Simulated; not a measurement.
# Bands of PtTeSe along high-symmetry lines

A slab with the composition PtTeSe, 7.6 Å thick, with a = 3.833 Å in the plane. These bands were taken from a PBEsol calculation with spin–orbit coupling by the program (a plane-wave cutoff of 420 eV and 12 × 12 × 1 k-points). Zero is the Fermi level.

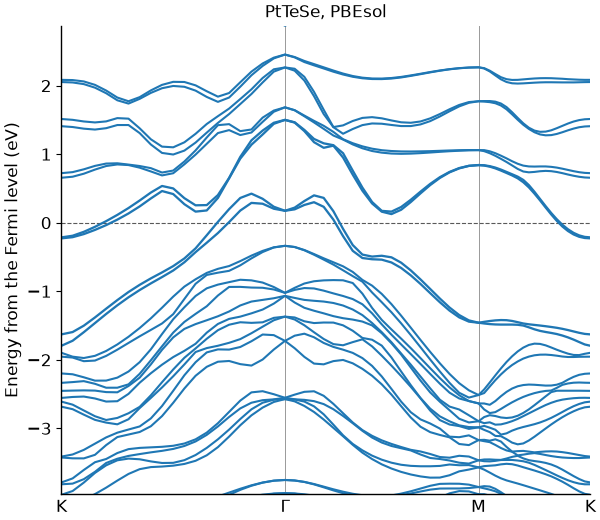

Four bands cross the Fermi level on these lines, so there is no gap. The lowest of them runs from −1.79 eV at K to 0.30 eV between Γ and M (about 15 % of the way from Γ). Another, higher up, runs from −1.63 eV at K to 0.42 eV between Γ and K (about 15 % of the way from Γ).

Cost of the run (SCF and bands, PBEsol, spin-orbit, TePtSe, 6 atoms, k-mesh 12×12×1, cutoff 420 eV): 4.9 min of wall time on 4 threads of Arm Neoverse V2, shared host.
